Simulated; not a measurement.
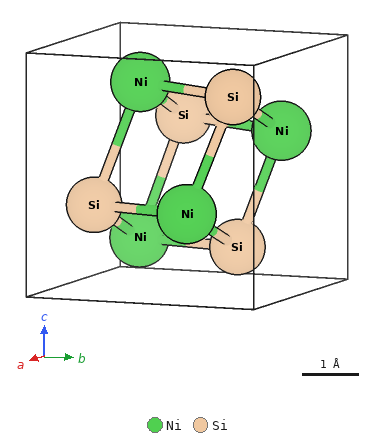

Fig. 1: The structure as given in the input (ball-and-stick view of the cell of the calculation, seen slightly off an axis). An atom can appear more than once, as a periodic image.

# Geometry relaxation of NiSi (part 1 of 2)

System: NiSi (P2₁3, 8 atoms in the cell).
Method: DFT PBE, scalar-relativistic, plane waves, PAW, no spin polarisation.

The structure was made by swapping elements on the sites of another compound; it need not be a known phase. It belongs to a series of runs on one base structure; here: Co -> Ni on all its sites, cell and atoms relaxed.

## Input file
```yaml
crystal:
  lattice:
    - [4.4061302105, 0.0, 0.0]
    - [0.0, 4.4061302105, 0.0]
    - [0.0, 0.0, 4.4061302105]
  atoms:
    - { symbol: Ni, position: [0.1450189116, 0.1450189116, 0.1450189116] }
    - { symbol: Ni, position: [0.3549810884, 0.8549810884, 0.6450189116] }
    - { symbol: Ni, position: [0.6450189116, 0.3549810884, 0.8549810884] }
    - { symbol: Ni, position: [0.8549810884, 0.6450189116, 0.3549810884] }
    - { symbol: Si, position: [0.8431597104, 0.8431597104, 0.8431597104] }
    - { symbol: Si, position: [0.6568402896, 0.1568402896, 0.3431597104] }
    - { symbol: Si, position: [0.3431597104, 0.6568402896, 0.1568402896] }
    - { symbol: Si, position: [0.1568402896, 0.3431597104, 0.6568402896] }
basis:
  ecutwfc: 420
kpoints:
  mp_grid: { grid: [4, 4, 4] }
hamiltonian:
  xc: pbe
scf:
  occupations: { method: gaussian, width: 0.1 }
output:
  forces: true
  stress: true
  eigenvalues: true
relax:
  adjacent_minimum: "off"
  f_tol: 0.05
  max_steps: 60
  cell: { stress_tol: 0.5 }
```

Hardware: 2 threads of Arm Neoverse V1, 24 GiB of memory available, shared host.

Launch command:
```bash
dft run input.yaml --threads 2 --pin off --max-ram 5120MiB --backend cpu --events-out ev --progress --plain --runs-dir out
```

## Output
```
Engine: dft, aarch64-unknown-linux-gnu
Pseudopotentials: kind: paw
Pseudopotential: Ni, paw, valence charge 18, recommended cutoff 420 eV (normal), Ni.paw
Pseudopotential: Si, paw, valence charge 4, recommended cutoff 420 eV (normal), Si.paw
Functional definition: PBE
  parameter kappa = 0.804
  parameter beta = 0.06672455060314922
  exchange = pbe_x(kappa = kappa, mu = beta*pi^2/3)
  correlation = pbe_c(beta = beta)
Crystal: 8 atoms, lattice volume = 85.541 Å³
Basis set: ecut = 420 eV, 1743 PW (Γ), exchange–correlation on 60×60×60 points (8 copies of the dense FFT grid, shifted against one another)
Bands: 53, of which v1, the nominal top of the filled ones, is band 44 counted from 1 (43 counted from 0)
Symmetry: 12 space group operations
Space group: P213 (ITA 198), of the structure as read, at distance tolerance 4.4e-5 Å
k-points: 11 of 64 (time reversal used)
Non-local potential: Ni, projectors of the file, l = 0: 3, l = 1: 2, l = 2: 3, l = 3: 1
Non-local potential: Si, projectors of the file, l = 0: 2, l = 1: 2, l = 2: 2
PAW form: soft (Blöchl's): semilocal exchange-correlation on the pseudo side does not see the compensation charge
PAW one-centre angular grid: Ni, 590 points (default); XC on 64 Gauss nodes
PAW one-centre angular grid: Si, 110 points (default); XC on 64 Gauss nodes
Initial density: superposition of atomic densities (neutral atoms: chi_scale 0, normalization atom), corrected by the library's trained network
Initial wavefunctions: pseudopotential atomic-orbital guess
Functional: x = pbe(κ = 0.804, μ = 0.2195149727645171), c = pbe(β = 0.06672455060314922)
SCF iter   1: F=—  HF=-25904.940717 eV  |F-HF|=—  |Δ(HF+E_count)|=         —  Δρ=6.70e-3  dr2=1.79e-2  ethr=1.77e-3  ⟨swp⟩=7.2  Hψ=2314  notcnv=0
preconditioner: auto → Kerker (q_TF=auto, 2.741 Å⁻¹)  [metal: Δε(μ)=0.019 eV  Ē_g=7.566 eV  σ=0.100 eV  W_gap=0.11  n_scr=26 (ndim 8)  ℏωp=30.0 eV  f_vac=0.000  D(μ)=4.43/eV (n_scr^D=32)]
SCF iter   2: F=—  HF=-25904.938344 eV  |F-HF|=—  |Δ(HF+E_count)|=   2.37e-3  Δρ=3.60e-3  dr2=6.82e-3  ethr=2.03e-5  ⟨swp⟩=2.0  Hψ=886  notcnv=0  defer=1
SCF iter   3: F=—  HF=-25904.937584 eV  |F-HF|=—  |Δ(HF+E_count)|=   7.60e-4  Δρ=7.38e-4  dr2=2.10e-4  ethr=7.75e-6  ⟨swp⟩=2.4  Hψ=786  notcnv=0  defer=1
SCF iter   4: F=—  HF=-25904.937607 eV  |F-HF|=—  |Δ(HF+E_count)|=   2.31e-5  Δρ=2.13e-4  dr2=4.06e-5  ethr=2.38e-7  ⟨swp⟩=2.5  Hψ=1005  notcnv=0  defer=1
SCF iter   5: F=—  HF=-25904.937663 eV  |F-HF|=—  |Δ(HF+E_count)|=   5.67e-5  Δρ=1.55e-4  dr2=1.10e-5  ethr=4.61e-8  ⟨swp⟩=2.0  Hψ=790  notcnv=0  defer=1
SCF iter   6: F=—  HF=-25904.937662 eV  |F-HF|=—  |Δ(HF+E_count)|=   1.76e-6  Δρ=6.16e-5  dr2=1.58e-6  ethr=1.25e-8  ⟨swp⟩=1.9  Hψ=758  notcnv=0  defer=1
SCF iter   7: F=-25904.937661 eV  HF=-25904.937661 eV  |F-HF|=6.85e-8  |Δ(HF+E_count)|=   5.62e-7  Δρ=1.14e-5  dr2=9.48e-8  ethr=1.14e-10  ⟨swp⟩=8.8  Hψ=2998  notcnv=0
SCF 1 converged in 7 iterations: F = -25904.937661 eV  dr2 = 9.48e-8
  greatest PAW one-centre occupation: 1.001 electrons in one spin orbital (limit 2), on the Ni atom at site 3 (counted from 0), in its partial waves of l = 1
relax step   1: F+E_penalty+E_count = -25904.93766107 eV  Δ(F+E_penalty+E_count) = +0.000e0 eV  max|allowed force component| = 2.092e-1 eV/Å  Δτ_max = 0.0000 Å  P = +16.819 GPa  Ω = 85.541 Å³  (7 SCF iters, dr2 threshold 1.00e-7 eV, accepted)
Crystal: 8 atoms, lattice volume = 88.881 Å³
Initial density: handed on by an earlier stage of this run
Initial wavefunctions: those handed on with the density
iter 1 solved again at ethr=1.31e-5 eV; its pass at ethr=3.10e-3 eV (dr2=1.15e-2 eV) is discarded
SCF iter   1: F=—  HF=-25905.201839 eV  |F-HF|=—  |Δ(HF+E_count)|=         —  Δρ=4.78e-3  dr2=1.28e-2  ethr=1.31e-5  ⟨swp⟩=2.2  Hψ=2901  notcnv=0
preconditioner: auto → Kerker (q_TF=auto, 2.724 Å⁻¹)  [metal: Δε(μ)=0.030 eV  Ē_g=7.305 eV  σ=0.100 eV  W_gap=0.17  n_scr=26 (ndim 8)  ℏωp=29.5 eV  f_vac=0.000  D(μ)=4.93/eV (n_scr^D=56)]
SCF iter   2: F=—  HF=-25905.199404 eV  |F-HF|=—  |Δ(HF+E_count)|=   2.43e-3  Δρ=1.55e-3  dr2=1.77e-3  ethr=1.31e-5  ⟨swp⟩=2.3  Hψ=801  notcnv=0
SCF iter   3: F=—  HF=-25905.198696 eV  |F-HF|=—  |Δ(HF+E_count)|=   7.08e-4  Δρ=6.12e-4  dr2=3.13e-4  ethr=2.01e-6  ⟨swp⟩=2.0  Hψ=841  notcnv=0
SCF iter   4: F=—  HF=-25905.198673 eV  |F-HF|=—  |Δ(HF+E_count)|=   2.27e-5  Δρ=2.86e-4  dr2=7.08e-5  ethr=3.56e-7  ⟨swp⟩=2.0  Hψ=856  notcnv=0
SCF iter   5: F=—  HF=-25905.198659 eV  |F-HF|=—  |Δ(HF+E_count)|=   1.40e-5  Δρ=2.67e-5  dr2=9.12e-7  ethr=8.04e-8  ⟨swp⟩=1.9  Hψ=842  notcnv=0
SCF iter   6: F=-25905.198659 eV  HF=-25905.198659 eV  |F-HF|=1.14e-8  |Δ(HF+E_count)|=   2.00e-7  Δρ=6.53e-6  dr2=3.13e-8  ethr=9.09e-10  ⟨swp⟩=7.0  Hψ=2594  notcnv=0
SCF 2 converged in 6 iterations: F = -25905.198659 eV  dr2 = 3.13e-8
  greatest PAW one-centre occupation: 1.001 electrons in one spin orbital (limit 2), on the Ni atom at site 1 (counted from 0), in its partial waves of l = 1
relax step   2: F+E_penalty+E_count = -25905.19865871 eV  Δ(F+E_penalty+E_count) = -2.610e-1 eV  max|allowed force component| = 1.300e-1 eV/Å  Δτ_max = 0.0060 Å  P = +7.797 GPa  Ω = 88.881 Å³  energy of the carried Pulay correction = -1.189e-3 eV  (6 SCF iters, dr2 threshold 8.00e-7 eV, accepted)
Crystal: 8 atoms, lattice volume = 91.972 Å³
Basis set: ecut = 420 eV, 1791 PW (Γ), exchange–correlation on 60×60×60 points (8 copies of the dense FFT grid, shifted against one another)
iter 1 solved again at ethr=1.16e-5 eV; its pass at ethr=3.10e-3 eV (dr2=1.02e-2 eV) is discarded
SCF iter   1: F=—  HF=-25905.292057 eV  |F-HF|=—  |Δ(HF+E_count)|=         —  Δρ=4.21e-3  dr2=1.07e-2  ethr=1.16e-5  ⟨swp⟩=2.3  Hψ=3066  notcnv=0
preconditioner: auto → Kerker (q_TF=auto, 2.708 Å⁻¹)  [metal: Δε(μ)=0.036 eV  Ē_g=7.060 eV  σ=0.100 eV  W_gap=0.20  n_scr=26 (ndim 8)  ℏωp=29.0 eV  f_vac=0.000  D(μ)=5.32/eV (n_scr^D=56)]
SCF iter   2: F=—  HF=-25905.289862 eV  |F-HF|=—  |Δ(HF+E_count)|=   2.19e-3  Δρ=1.61e-3  dr2=2.21e-3  ethr=1.16e-5  ⟨swp⟩=1.5  Hψ=648  notcnv=0
SCF iter   3: F=—  HF=-25905.289042 eV  |F-HF|=—  |Δ(HF+E_count)|=   8.20e-4  Δρ=4.97e-4  dr2=2.63e-4  ethr=2.51e-6  ⟨swp⟩=2.5  Hψ=829  notcnv=0
SCF iter   4: F=—  HF=-25905.289016 eV  |F-HF|=—  |Δ(HF+E_count)|=   2.63e-5  Δρ=2.73e-4  dr2=6.49e-5  ethr=2.99e-7  ⟨swp⟩=2.0  Hψ=880  notcnv=0
SCF iter   5: F=—  HF=-25905.289004 eV  |F-HF|=—  |Δ(HF+E_count)|=   1.17e-5  Δρ=3.04e-5  dr2=6.80e-7  ethr=7.38e-8  ⟨swp⟩=2.3  Hψ=934  notcnv=0
SCF iter   6: F=-25905.289004 eV  HF=-25905.289004 eV  |F-HF|=1.04e-8  |Δ(HF+E_count)|=   2.50e-8  Δρ=7.10e-6  dr2=3.58e-8  ethr=7.72e-10  ⟨swp⟩=7.0  Hψ=2668  notcnv=0
SCF 3 converged in 6 iterations: F = -25905.289004 eV  dr2 = 3.58e-8
relax step   3: F+E_penalty+E_count = -25905.28900407 eV  Δ(F+E_penalty+E_count) = -9.035e-2 eV  max|allowed force component| = 5.344e-2 eV/Å  Δτ_max = 0.0101 Å  P = +0.899 GPa  Ω = 91.972 Å³  energy of the carried Pulay correction = -2.249e-3 eV  (6 SCF iters, dr2 threshold 8.00e-7 eV, accepted)
Crystal: 8 atoms, lattice volume = 92.274 Å³
Basis set: ecut = 420 eV, 1839 PW (Γ), exchange–correlation on 60×60×60 points (8 copies of the dense FFT grid, shifted against one another)
iter 1 solved again at ethr=1.69e-5 eV; its pass at ethr=3.10e-3 eV (dr2=1.49e-2 eV) is discarded
SCF iter   1: F=—  HF=-25905.300457 eV  |F-HF|=—  |Δ(HF+E_count)|=         —  Δρ=4.19e-3  dr2=1.39e-2  ethr=1.69e-5  ⟨swp⟩=2.3  Hψ=2437  notcnv=0
preconditioner: auto → Kerker (q_TF=auto, 2.707 Å⁻¹)  [metal: Δε(μ)=0.033 eV  Ē_g=7.027 eV  σ=0.100 eV  W_gap=0.19  n_scr=26 (ndim 8)  ℏωp=28.9 eV  f_vac=0.000  D(μ)=5.25/eV (n_scr^D=56)]
SCF iter   2: F=—  HF=-25905.297021 eV  |F-HF|=—  |Δ(HF+E_count)|=   3.44e-3  Δρ=2.36e-3  dr2=5.53e-3  ethr=1.58e-5  ⟨swp⟩=1.0  Hψ=583  notcnv=0
SCF iter   3: F=—  HF=-25905.295006 eV  |F-HF|=—  |Δ(HF+E_count)|=   2.02e-3  Δρ=2.94e-4  dr2=4.00e-5  ethr=6.29e-6  ⟨swp⟩=2.2  Hψ=909  notcnv=0
SCF iter   4: F=—  HF=-25905.295083 eV  |F-HF|=—  |Δ(HF+E_count)|=   7.70e-5  Δρ=1.35e-4  dr2=8.41e-6  ethr=4.54e-8  ⟨swp⟩=2.0  Hψ=1043  notcnv=0
iter 5 did not close the SCF: its close was put off for the readings that it lacked (scf_convergence_deferred on its scf_iter line)
SCF iter   5: F=-25905.295080 eV  HF=-25905.295080 eV  |F-HF|=6.20e-7  |Δ(HF+E_count)|=   3.26e-6  Δρ=2.92e-5  dr2=7.62e-7  ethr=9.55e-9  ⟨swp⟩=2.7  Hψ=1037  notcnv=0
SCF iter   6: F=-25905.295080 eV  HF=-25905.295080 eV  |F-HF|=1.92e-7  |Δ(HF+E_count)|=   1.27e-7  Δρ=1.99e-5  dr2=2.12e-7  ethr=8.66e-10  ⟨swp⟩=4.6  Hψ=2806  notcnv=0
SCF 4 converged in 6 iterations: F = -25905.295080 eV  dr2 = 2.12e-7
  greatest PAW one-centre occupation: 1.001 electrons in one spin orbital (limit 2), on the Ni atom at site 2 (counted from 0), in its partial waves of l = 1
relax step   4: F+E_penalty+E_count = -25905.29507987 eV  Δ(F+E_penalty+E_count) = -6.076e-3 eV  max|allowed force component| = 9.300e-3 eV/Å  Δτ_max = 0.0248 Å  P = +0.104 GPa  Ω = 92.274 Å³  energy of the carried Pulay correction = -2.351e-3 eV  (6 SCF iters, dr2 threshold 8.00e-7 eV, accepted)
Basis set: ecut = 420 eV, 1839 PW (Γ), exchange–correlation on 64×64×64 points (8 copies of the dense FFT grid, shifted against one another)
Initial wavefunctions: pseudopotential atomic-orbital guess (no wavefunctions were taken with the density)
iter 1 solved again at ethr=8.75e-7 eV; its pass at ethr=3.10e-3 eV (dr2=7.70e-4 eV) is discarded
SCF iter   1: F=—  HF=-25905.295579 eV  |F-HF|=—  |Δ(HF+E_count)|=         —  Δρ=1.11e-3  dr2=2.46e-5  ethr=8.75e-7  ⟨swp⟩=3.0  Hψ=3535  notcnv=0
preconditioner: auto → Kerker (q_TF=auto, 2.707 Å⁻¹)  [metal: Δε(μ)=0.035 eV  Ē_g=7.028 eV  σ=0.100 eV  W_gap=0.19  n_scr=26 (ndim 8)  ℏωp=28.9 eV  f_vac=0.000  D(μ)=5.25/eV (n_scr^D=56)]
SCF iter   2: F=—  HF=-25905.297086 eV  |F-HF|=—  |Δ(HF+E_count)|=   1.51e-3  Δρ=5.66e-4  dr2=6.41e-6  ethr=2.80e-8  ⟨swp⟩=1.4  Hψ=590  notcnv=0
SCF iter   3: F=—  HF=-25905.297639 eV  |F-HF|=—  |Δ(HF+E_count)|=   5.53e-4  Δρ=3.12e-6  dr2=4.21e-9  ethr=9.09e-12  ⟨swp⟩=7.1  Hψ=3013  notcnv=0
iter 4 did not close the SCF: its close was put off for the readings that it lacked (scf_convergence_deferred on its scf_iter line)
SCF iter   4: F=-25905.297639 eV  HF=-25905.297639 eV  |F-HF|=1.71e-10  |Δ(HF+E_count)|=  4.87e-10  Δρ=9.05e-7  dr2=6.18e-10  ethr=4.79e-12  ⟨swp⟩=1.6  Hψ=758  notcnv=0
iter 5 did not close the SCF: its close was put off for the readings that it lacked (scf_convergence_deferred on its scf_iter line)
SCF iter   5: F=-25905.297639 eV  HF=-25905.297639 eV  |F-HF|=1.24e-10  |Δ(HF+E_count)|=  1.46e-11  Δρ=5.16e-7  dr2=1.58e-10  ethr=1.00e-12  ⟨swp⟩=2.1  Hψ=896  notcnv=0
SCF iter   6: F=-25905.297639 eV  HF=-25905.297639 eV  |F-HF|=2.55e-11  |Δ(HF+E_count)|=  1.82e-11  Δρ=2.34e-7  dr2=3.15e-11  ethr=1.00e-12  ⟨swp⟩=2.0  Hψ=1692  notcnv=0
SCF 5 converged in 6 iterations: F = -25905.297639 eV  dr2 = 3.15e-11
relax step   5: F+E_penalty+E_count = -25905.29763868 eV  Δ(F+E_penalty+E_count) = -2.559e-3 eV  max|allowed force component| = 9.397e-3 eV/Å  Δτ_max = 0.0000 Å  P = +0.129 GPa  Ω = 92.274 Å³  stress off target by 1.29e-1 GPa  SCF on the basis re-selected at this cell (its energy is not comparable with the rows above)  (6 SCF iters)
```

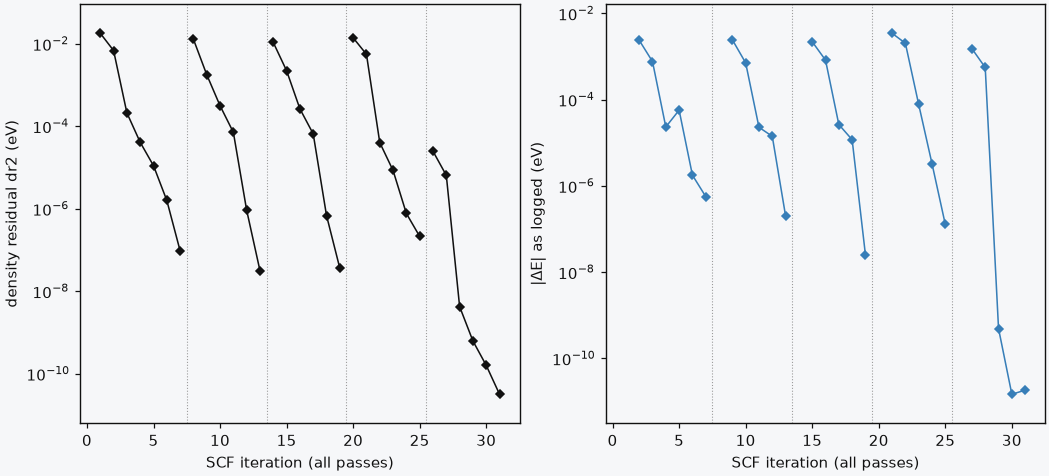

Fig. 2: Convergence of the self-consistent field: density residual dr2 and size of the energy change against the SCF iteration. The dotted lines part the SCF passes of the relaxation: geometry steps, rejected trials and re-solves on a re-selected basis. The 5 passes take 6 to 7 iterations each, 31 in all.

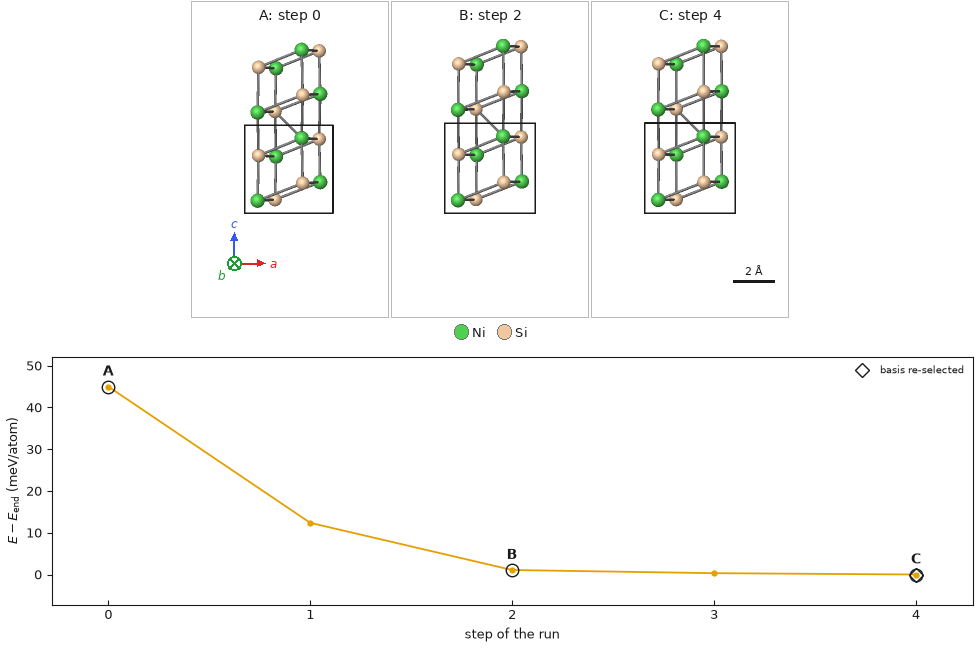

Fig. 3: Frames of the relaxation (ball-and-stick view of the cell of the calculation, repeated 1 × 1 × 2, along the b axis) above the curves, on which the letters mark them (the first geometry is step 0 here and step 1 in the log).

Cost: the PBE cell relaxation behind this (8 atoms in its input) took 17 s of wall time on 2 threads of Arm Neoverse V1. The machine was shared, and the program was a development build.
